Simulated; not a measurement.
# Magnetic state of NiAgO2 from several starts, part 2 of 2

Does NiAgO2 prefer parallel or opposed moments?

Plane-wave spin-polarised DFT; first run at PBE with U = 6 eV on Ni d; each input names its own settings.

So far, largest site moment (μB): step 2 (order 1, typed as ferro ++) 1.41; step 3 (order 2, typed as antiferro q=(0,1/2,0) +−+−) 1.42.

## 4. Start 3: antiferro +−

Level of this step: PBE with U = 6 eV on Ni d; plane-wave spin-polarised DFT, collinear, default PAW files, self-consistent single point.

A self-consistent run from these starting moments shows which magnetic state they lead to.

The shells start from the occupation matrices of the lowest run so far, in the hope that the orders share one orbital state.

Contents of input.yaml:

```yaml
crystal:
  lattice:
    - [2.9991629743, 0.0, 0.0]
    - [-1.4995814871, 2.5973513258, 0.0]
    - [0.0, 0.0, 12.315127]
  atoms:
    - { symbol: Ni, position: [0.0, 0.0, 0.5], spin: 2.0 }
    - { symbol: Ni, position: [0.0, 0.0, 0.0], spin: -2.0 }
    - { symbol: Ag, position: [0.66666667, 0.33333333, 0.75] }
    - { symbol: Ag, position: [0.33333333, 0.66666667, 0.25] }
    - { symbol: O, position: [0.33333333, 0.66666667, 0.418062] }
    - { symbol: O, position: [0.66666667, 0.33333333, 0.918062] }
    - { symbol: O, position: [0.66666667, 0.33333333, 0.581938] }
    - { symbol: O, position: [0.33333333, 0.66666667, 0.081938] }
magnetization:
  spin_polarized: true
kpoints:
  mp_grid: { grid: [10, 10, 2] }
hamiltonian:
  xc: pbe
  hubbard:
    occupation_matrices:
      a0_more:
        matrix:
          - [0.996, 0.0, 0.0, 0.0, 0.0]
          - [0.0, 0.9543, 0.0, 0.0, 0.0328]
          - [0.0, 0.0, 0.9543, 0.0328, 0.0]
          - [0.0, 0.0, 0.0328, 0.9683, 0.0]
          - [0.0, 0.0328, 0.0, 0.0, 0.9683]
      a0_less:
        matrix:
          - [0.9957, 0.0, 0.0, 0.0, 0.0]
          - [0.0, 0.5005, 0.0, 0.0, 0.3753]
          - [0.0, 0.0, 0.5005, 0.3753, 0.0]
          - [0.0, 0.0, 0.3753, 0.713, 0.0]
          - [0.0, 0.3753, 0.0, 0.0, 0.713]
      a1_more:
        matrix:
          - [0.996, 0.0, 0.0, 0.0, 0.0]
          - [0.0, 0.9543, 0.0, 0.0, -0.0328]
          - [0.0, 0.0, 0.9543, -0.0328, 0.0]
          - [0.0, 0.0, -0.0328, 0.9683, 0.0]
          - [0.0, -0.0328, 0.0, 0.0, 0.9683]
      a1_less:
        matrix:
          - [0.9957, 0.0, 0.0, 0.0, 0.0]
          - [0.0, 0.5005, 0.0, 0.0, -0.3753]
          - [0.0, 0.0, 0.5005, -0.3753, 0.0]
          - [0.0, 0.0, -0.3753, 0.713, 0.0]
          - [0.0, -0.3753, 0.0, 0.0, 0.713]
    sites:
      - { site: 0, l: d, u_eff: 6.0, starting_ns: [{ spin: up, occupation_matrix: a0_more }, { spin: down, occupation_matrix: a0_less }] }
      - { site: 1, l: d, u_eff: 6.0, starting_ns: [{ spin: up, occupation_matrix: a1_less }, { spin: down, occupation_matrix: a1_more }] }
    projectors: ortho-atomic
scf:
  occupations: { method: fermi_dirac, width: 0.02 }
  lower_state_search: "off"
checkpoint:
  write: ground.run
  compress: false
  write_wavefunctions: false
  write_every: 100000
```

Launch:

```sh
$ dft run input.yaml --threads 4 --pin off --max-ram 8192MiB --backend cpu --events-out ev --progress --plain --runs-dir out
```

Numbers of over 12 decimals in the logs are rounded to 6 here.

The log of the run:

```text
[...]
Crystal: 8 atoms, lattice volume = 95.933 Å³
Basis set: ecut = 420 eV, 1817 PW (Γ)
Bands: 62, of which v1, the nominal top of the filled ones, is band 49 counted from 1 (48 counted from 0)
Symmetry: 12 space group operations
[...]
k-points: 28 of 200
[...]
Starting moments: Σ|m| = 4 μB on 2 of 8 sites
[...]
Free energy (F): -29120.732030 eV
[...]
Internal energy: -29120.722667 eV  (E = F + TS)
E sigma→0 (E₀):  -29120.727348 eV
Entropy (-TS):   -0.009363 eV (-1.170 meV/atom)
Fermi energy:    11.333479 eV
[...]
--- Specified on-site occupations, and those of the state reported ---
  electrons in the specified blocks: 16.5278 specified, 16.5262 found
[...]
Occupation matrices written to <dir>
[key lines of the parts left out:]
SCF converged after 19 iterations
Magnetization: -0.0001 μB (49.0000 up, 49.0000 down)
```

It took 10 s on 4 threads of Arm Neoverse V1, shared host; peak memory 0.65 GiB; 40 s of CPU time.

Site moment by atom:

```
atom  site moment (μB)
 Ni1              1.40
 Ni2             -1.40
 Ag3              0.00
 Ag4              0.00
  O5             -0.16
  O6              0.16
  O7             -0.16
  O8              0.16
```

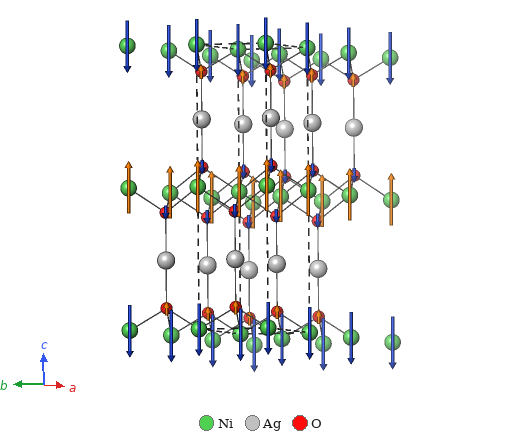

Site moment as arrows, the longest 1.40 μB. Up and down stand for the sign. Arrows give size and sign along the axis of quantisation, drawn up and down the page. Each arrow also spans its atom, so small moments look longer than they are. The two directions have two colours. Bonds to atoms that aren't drawn are left out. 3×2×1 cells are drawn. Some periodic images of atoms are drawn too.

The run ends antiferromagnetic, with moments up to 1.40 μB, 5.87 meV an atom above the first run in free energy.

## 5. Order 4, typed as antiferro q=(0,1/2,0) +−−+

The shells start from the occupation matrices of the lowest run so far, in the hope that the orders share one orbital state.

The cell is doubled to 16 atoms to hold this order.

Contents of input.yaml:

```yaml
crystal:
  lattice:
    - [2.9991629743, 0.0, 0.0]
    - [-2.9991629742, 5.1947026516, 0.0]
    - [0.0, 0.0, 12.315127]
  atoms:
    - { symbol: Ni, position: [0.0, 0.0, 0.5], spin: 2.0 }
    - { symbol: Ni, position: [0.0, 0.5, 0.5], spin: -2.0 }
    - { symbol: Ni, position: [0.0, 0.0, 0.0], spin: -2.0 }
    - { symbol: Ni, position: [0.0, 0.5, 0.0], spin: 2.0 }
    - { symbol: Ag, position: [0.66666667, 0.166666665, 0.75] }
    - { symbol: Ag, position: [0.66666667, 0.666666665, 0.75] }
    - { symbol: Ag, position: [0.33333333, 0.333333335, 0.25] }
    - { symbol: Ag, position: [0.33333333, 0.833333335, 0.25] }
    - { symbol: O, position: [0.33333333, 0.333333335, 0.418062] }
    - { symbol: O, position: [0.33333333, 0.833333335, 0.418062] }
    - { symbol: O, position: [0.66666667, 0.166666665, 0.918062] }
    - { symbol: O, position: [0.66666667, 0.666666665, 0.918062] }
    - { symbol: O, position: [0.66666667, 0.166666665, 0.581938] }
    - { symbol: O, position: [0.66666667, 0.666666665, 0.581938] }
    - { symbol: O, position: [0.33333333, 0.333333335, 0.081938] }
    - { symbol: O, position: [0.33333333, 0.833333335, 0.081938] }
magnetization:
  spin_polarized: true
kpoints:
  mp_grid: { grid: [10, 5, 2] }
hamiltonian:
  xc: pbe
  hubbard:
    occupation_matrices:
      a0_more:
        matrix:
          - [0.996, 0.0, 0.0, 0.0, 0.0]
          - [0.0, 0.9543, 0.0, 0.0, 0.0328]
          - [0.0, 0.0, 0.9543, 0.0328, 0.0]
          - [0.0, 0.0, 0.0328, 0.9683, 0.0]
          - [0.0, 0.0328, 0.0, 0.0, 0.9683]
      a0_less:
        matrix:
          - [0.9957, 0.0, 0.0, 0.0, 0.0]
          - [0.0, 0.5005, 0.0, 0.0, 0.3753]
          - [0.0, 0.0, 0.5005, 0.3753, 0.0]
          - [0.0, 0.0, 0.3753, 0.713, 0.0]
          - [0.0, 0.3753, 0.0, 0.0, 0.713]
      a1_more:
        matrix:
          - [0.996, 0.0, 0.0, 0.0, 0.0]
          - [0.0, 0.9543, 0.0, 0.0, -0.0328]
          - [0.0, 0.0, 0.9543, -0.0328, 0.0]
          - [0.0, 0.0, -0.0328, 0.9683, 0.0]
          - [0.0, -0.0328, 0.0, 0.0, 0.9683]
      a1_less:
        matrix:
          - [0.9957, 0.0, 0.0, 0.0, 0.0]
          - [0.0, 0.5005, 0.0, 0.0, -0.3753]
          - [0.0, 0.0, 0.5005, -0.3753, 0.0]
          - [0.0, 0.0, -0.3753, 0.713, 0.0]
          - [0.0, -0.3753, 0.0, 0.0, 0.713]
    sites:
      - { site: 0, l: d, u_eff: 6.0, starting_ns: [{ spin: up, occupation_matrix: a0_more }, { spin: down, occupation_matrix: a0_less }] }
      - { site: 1, l: d, u_eff: 6.0, starting_ns: [{ spin: up, occupation_matrix: a0_less }, { spin: down, occupation_matrix: a0_more }] }
      - { site: 2, l: d, u_eff: 6.0, starting_ns: [{ spin: up, occupation_matrix: a1_less }, { spin: down, occupation_matrix: a1_more }] }
      - { site: 3, l: d, u_eff: 6.0, starting_ns: [{ spin: up, occupation_matrix: a1_more }, { spin: down, occupation_matrix: a1_less }] }
    projectors: ortho-atomic
scf:
  occupations: { method: fermi_dirac, width: 0.02 }
  lower_state_search: "off"
checkpoint:
  write: ground.run
  compress: false
  write_wavefunctions: false
  write_every: 100000
```

The log of the run:

```text
[...]
Crystal: 16 atoms, lattice volume = 191.867 Å³
Basis set: ecut = 420 eV, 3695 PW (Γ)
Bands: 123, of which v1, the nominal top of the filled ones, is band 98 counted from 1 (97 counted from 0)
Symmetry: 8 space group operations
[...]
k-points: 36 of 100
[...]
Starting moments: Σ|m| = 8 μB on 4 of 16 sites
[...]
Free energy (F): -58241.372424 eV
[...]
Internal energy: -58241.364603 eV  (E = F + TS)
E sigma→0 (E₀):  -58241.368514 eV
Entropy (-TS):   -0.007821 eV (-0.489 meV/atom)
Fermi energy:    11.186704 eV
[...]
--- Specified on-site occupations, and those of the state reported ---
  electrons in the specified blocks: 33.0556 specified, 33.0781 found
[...]
Occupation matrices written to <dir>
[key lines of the parts left out:]
SCF converged after 18 iterations
Magnetization: 0.0000 μB (98.0000 up, 98.0000 down)
```

Run time: 48 s. Hardware: 4 threads; peak memory 1.8 GiB; 3.1 min of CPU time.

The run ends antiferromagnetic, with moments up to 1.42 μB, 11.6 meV an atom above the first run in free energy.

## 6. Order 5, typed as antiferro q=(0,1/2,1/2) +−+−

To compare like with like, the orbital state of the lowest run so far is carried over.

This order needs a doubled cell of 16 atoms.

This run holds the same structure in another cell (c 12.315 → 12.675 Å, α 90.0 → 76.3°, β 90.0 → 96.8°).

Contents of input.yaml:

```yaml
crystal:
  lattice:
    - [2.9991629743, 0.0, 0.0]
    - [-2.9991629742, 5.1947026516, 0.0]
    - [-1.4995814871, 2.5973513258, 12.315127]
  atoms:
    - { symbol: Ni, position: [0.0, 0.75, 0.5], spin: 2.0 }
    - { symbol: Ni, position: [0.0, 0.25, 0.5], spin: -2.0 }
    - { symbol: Ni, position: [0.0, 0.0, 0.0], spin: 2.0 }
    - { symbol: Ni, position: [0.0, 0.5, 0.0], spin: -2.0 }
    - { symbol: Ag, position: [0.66666667, 0.791666665, 0.75] }
    - { symbol: Ag, position: [0.66666667, 0.291666665, 0.75] }
    - { symbol: Ag, position: [0.33333333, 0.208333335, 0.25] }
    - { symbol: Ag, position: [0.33333333, 0.708333335, 0.25] }
    - { symbol: O, position: [0.33333333, 0.124302335, 0.418062] }
    - { symbol: O, position: [0.33333333, 0.624302335, 0.418062] }
    - { symbol: O, position: [0.66666667, 0.707635665, 0.918062] }
    - { symbol: O, position: [0.66666667, 0.207635665, 0.918062] }
    - { symbol: O, position: [0.66666667, 0.875697665, 0.581938] }
    - { symbol: O, position: [0.66666667, 0.375697665, 0.581938] }
    - { symbol: O, position: [0.33333333, 0.292364335, 0.081938] }
    - { symbol: O, position: [0.33333333, 0.792364335, 0.081938] }
magnetization:
  spin_polarized: true
kpoints:
  mp_grid: { grid: [9, 9, 9] }
hamiltonian:
  xc: pbe
  hubbard:
    occupation_matrices:
      a0_more:
        matrix:
          - [0.996, 0.0, 0.0, 0.0, 0.0]
          - [0.0, 0.9543, 0.0, 0.0, 0.0328]
          - [0.0, 0.0, 0.9543, 0.0328, 0.0]
          - [0.0, 0.0, 0.0328, 0.9683, 0.0]
          - [0.0, 0.0328, 0.0, 0.0, 0.9683]
      a0_less:
        matrix:
          - [0.9957, 0.0, 0.0, 0.0, 0.0]
          - [0.0, 0.5005, 0.0, 0.0, 0.3753]
          - [0.0, 0.0, 0.5005, 0.3753, 0.0]
          - [0.0, 0.0, 0.3753, 0.713, 0.0]
          - [0.0, 0.3753, 0.0, 0.0, 0.713]
      a1_more:
        matrix:
          - [0.996, 0.0, 0.0, 0.0, 0.0]
          - [0.0, 0.9543, 0.0, 0.0, -0.0328]
          - [0.0, 0.0, 0.9543, -0.0328, 0.0]
          - [0.0, 0.0, -0.0328, 0.9683, 0.0]
          - [0.0, -0.0328, 0.0, 0.0, 0.9683]
      a1_less:
        matrix:
          - [0.9957, 0.0, 0.0, 0.0, 0.0]
          - [0.0, 0.5005, 0.0, 0.0, -0.3753]
          - [0.0, 0.0, 0.5005, -0.3753, 0.0]
          - [0.0, 0.0, -0.3753, 0.713, 0.0]
          - [0.0, -0.3753, 0.0, 0.0, 0.713]
    sites:
      - { site: 0, l: d, u_eff: 6.0, starting_ns: [{ spin: up, occupation_matrix: a0_more }, { spin: down, occupation_matrix: a0_less }] }
      - { site: 1, l: d, u_eff: 6.0, starting_ns: [{ spin: up, occupation_matrix: a0_less }, { spin: down, occupation_matrix: a0_more }] }
      - { site: 2, l: d, u_eff: 6.0, starting_ns: [{ spin: up, occupation_matrix: a1_more }, { spin: down, occupation_matrix: a1_less }] }
      - { site: 3, l: d, u_eff: 6.0, starting_ns: [{ spin: up, occupation_matrix: a1_less }, { spin: down, occupation_matrix: a1_more }] }
    projectors: ortho-atomic
scf:
  occupations: { method: fermi_dirac, width: 0.02 }
  lower_state_search: "off"
checkpoint:
  write: ground.run
  compress: false
  write_wavefunctions: false
  write_every: 100000
```

The log of the run:

```text
[...]
Crystal: 16 atoms, lattice volume = 191.867 Å³
Basis set: ecut = 420 eV, 3693 PW (Γ)
Bands: 123, of which v1, the nominal top of the filled ones, is band 98 counted from 1 (97 counted from 0)
Symmetry: 4 space group operations
[...]
k-points: 125 of 729 (time reversal used)
[...]
Starting moments: Σ|m| = 8 μB on 4 of 16 sites
[...]
Free energy (F): -58241.354121 eV
[...]
Internal energy: -58241.343109 eV  (E = F + TS)
E sigma→0 (E₀):  -58241.348615 eV
Entropy (-TS):   -0.011012 eV (-0.688 meV/atom)
Fermi energy:    11.228238 eV
[...]
--- Specified on-site occupations, and those of the state reported ---
  electrons in the specified blocks: 33.0556 specified, 33.0736 found
[...]
Occupation matrices written to <dir>
[key lines of the parts left out:]
SCF converged after 20 iterations
Magnetization: 0.0000 μB (98.0000 up, 98.0000 down)
```

The job ended after 6 min (4 threads; peak memory 4.4 GiB; 24 min of CPU time).

The run ends antiferromagnetic, with moments up to 1.42 μB, 12.7 meV an atom above the first run in free energy.

## 7. Order 6, typed as antiferro q=(0,0,1/2) +−+−

The shells start from the occupation matrices of the lowest run so far, in the hope that the orders share one orbital state.

This order needs a doubled cell of 16 atoms.

This run holds the same structure in another cell (b 5.998 → 2.999 Å, c 12.675 → 24.630 Å, α 76.3 → 90.0°, β 96.8 → 90.0°).

input.yaml, the sections that differ from step 6:

```yaml
crystal:
  lattice:
    - [2.9991629743, 0.0, 0.0]
    - [-1.4995814871, 2.5973513258, 0.0]
    - [0.0, 0.0, 24.630254]
  atoms:
    - { symbol: Ni, position: [0.0, 0.0, 0.25], spin: 2.0 }
    - { symbol: Ni, position: [0.0, 0.0, 0.75], spin: -2.0 }
    - { symbol: Ni, position: [0.0, 0.0, 0.0], spin: 2.0 }
    - { symbol: Ni, position: [0.0, 0.0, 0.5], spin: -2.0 }
    - { symbol: Ag, position: [0.66666667, 0.33333333, 0.375] }
    - { symbol: Ag, position: [0.66666667, 0.33333333, 0.875] }
    - { symbol: Ag, position: [0.33333333, 0.66666667, 0.125] }
    - { symbol: Ag, position: [0.33333333, 0.66666667, 0.625] }
    - { symbol: O, position: [0.33333333, 0.66666667, 0.209031] }
    - { symbol: O, position: [0.33333333, 0.66666667, 0.709031] }
    - { symbol: O, position: [0.66666667, 0.33333333, 0.459031] }
    - { symbol: O, position: [0.66666667, 0.33333333, 0.959031] }
    - { symbol: O, position: [0.66666667, 0.33333333, 0.290969] }
    - { symbol: O, position: [0.66666667, 0.33333333, 0.790969] }
    - { symbol: O, position: [0.33333333, 0.66666667, 0.040969] }
    - { symbol: O, position: [0.33333333, 0.66666667, 0.540969] }
kpoints:
  mp_grid: { grid: [10, 10, 1] }
# magnetization, hamiltonian, scf, checkpoint: as in step 6
```

The log of the run:

```text
[...]
Crystal: 16 atoms, lattice volume = 191.867 Å³
Basis set: ecut = 420 eV, 3611 PW (Γ)
Bands: 123, of which v1, the nominal top of the filled ones, is band 98 counted from 1 (97 counted from 0)
Symmetry: 12 space group operations
[...]
k-points: 14 of 100 (time reversal used)
[...]
Starting moments: Σ|m| = 8 μB on 4 of 16 sites
[...]
Free energy (F): -58241.514313 eV
[...]
Internal energy: -58241.500140 eV  (E = F + TS)
E sigma→0 (E₀):  -58241.507226 eV
Entropy (-TS):   -0.014173 eV (-0.886 meV/atom)
Fermi energy:    11.290283 eV
[...]
--- Specified on-site occupations, and those of the state reported ---
  electrons in the specified blocks: 33.0556 specified, 33.0540 found
[...]
Occupation matrices written to <dir>
[key lines of the parts left out:]
SCF converged after 18 iterations
Magnetization: 0.0000 μB (98.0000 up, 98.0000 down)
```

The job ended after 19 s (4 threads; peak memory 1.1 GiB).

The run ends antiferromagnetic, with moments up to 1.41 μB, 2.73 meV an atom above the first run in free energy.

## 8. The states side by side

Lowest of the starts tried; no proof of the ground state. Ranking, by row:

```
                 typed order        final state  order kept  energy over the lowest (meV an atom)  energy (meV a magnetic atom)  largest moment (μB)  net moment (μB a cell)  atoms
                    ferro ++      ferromagnetic         yes                                     0                             0                1.408                       2      8
  antiferro q=(0,0,1/2) +-+-  antiferromagnetic         yes                                 2.729                         10.91                1.406                       0     16
                antiferro +-  antiferromagnetic         yes                                 5.869                         23.48                1.403                       0      8
  antiferro q=(0,1/2,0) +-+-  antiferromagnetic         yes                                 11.07                         44.27                1.416                       0     16
  antiferro q=(0,1/2,0) +--+  antiferromagnetic         yes                                  11.6                         46.39                1.417                       0     16
antiferro q=(0,1/2,1/2) +-+-  antiferromagnetic         yes                                 12.74                         50.96                1.417                       0     16
```

## 9. Against a Heisenberg model

Couplings from a run on the lowest state (constrained moments), the nearest shells, then any above a tenth of the largest J:

```
 pair  distance (Å)  mean J (meV)  range within the shell (meV)
Ni–Ni          3.00          4.16                             0
Ni–Ni          5.19       0.00524                             0
Ni–Ni          6.00          4.47                             0
Ni–Ni          6.16         0.677                             0
Ni–Ni          6.85         0.329                             0
Ni–Ni          7.94       0.00597                             0
Ni–Ni          8.06         0.111                             0
Ni–Ni          8.60         0.200                             0
```

With E = −Σ J e·e over ordered pairs, summed pair by pair out to 10.90 Å, the orders cost (meV a magnetic atom):

```
                 typed order  self-consistent  from the couplings
                    ferro ++              0.0                 0.0
  antiferro q=(0,0,1/2) +-+-             10.9                 8.6
                antiferro +-             23.5                17.3
  antiferro q=(0,1/2,0) +-+-             44.3                40.3
  antiferro q=(0,1/2,0) +--+             46.4                44.5
antiferro q=(0,1/2,1/2) +-+-             51.0                42.4
```

## 10. What came out

```yaml
lowest_state_found: ferromagnetic (typed ferro ++)
largest_site_moment_in_that_state: 1.41 μB
net_moment_a_cell_in_that_state: 2 μB
next_state: antiferromagnetic, 10.9 meV a magnetic atom higher
```

In words: Of the runs that finished, the ferromagnetic state from the start «ferro ++» lies lowest, with moments up to 1.41 μB, 11 meV a magnetic atom below the next, an antiferromagnetic state. The moments on Ni change by no more than 2 % between the orders, so they keep their size. The couplings rank the orders otherwise than the self-consistent runs; why was not tested.

**Limits.** The k meshes of the cells are not all equivalent, which blurs small differences. Only free energies at a smearing of 0.02 eV are compared; with states at the Fermi level the differences shift at zero width. Only 6 distinct collinear end states were compared; further patterns, canted and longer-period orders are not in the ranking. The cell is a computed entry of a database, at its computed volume; whether it is the phase that this substance takes at low temperature was not checked, so the results belong to this structure alone. This state has no gap, for one spin at least. Whether the real crystal is a metal was not checked: correlation or a distortion that this level or cell lacks can open a gap in such compounds, and a U can create order in a metal.

[Logs and program files are shortened in this print: banners, set-up blocks, solver, clock and traceback lines can be left out without a mark of their own.]

[Logs are printed without paths, hosts, clocks, repeated set-up lines and the standing remarks that a program may print on its own settings, such as how far it seeks lower states.]

[Hosts, paths, dates, database ids (printed as entryN), source tags and the programs' standing remarks are cut or masked in the printed files.]

[Where a cell is said to come from a database of computed structures, the database is the Materials Project.]
